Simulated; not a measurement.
# Which axis? Three views of Ti

Titanium (Ti) (space group P6₃/mmc, No. 194), a = 2.901 Å and c = 4.590 Å. The picture shows the structure after relaxing cell and atoms with PBEsol.

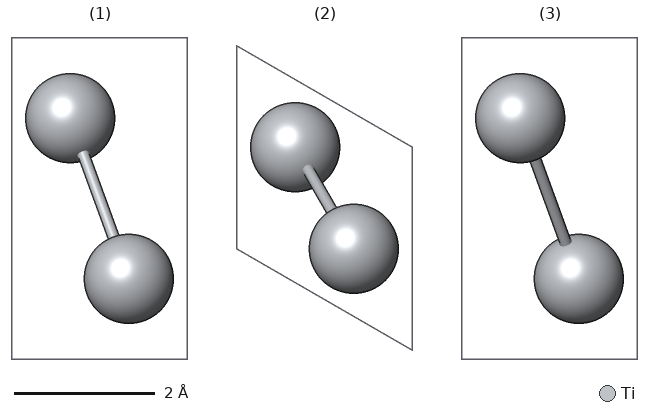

## Read from the plot

1. Which panel looks down c?

## Answers

1. Panel (2). Down c the outline of a hexagonal cell is a rhombus with angles of 60° and 120°, 2.90 Å on a side. The other two show rectangles of 2.51 by 4.59 Å, since a and b make an angle of 120° and so one of them is seen foreshortened.
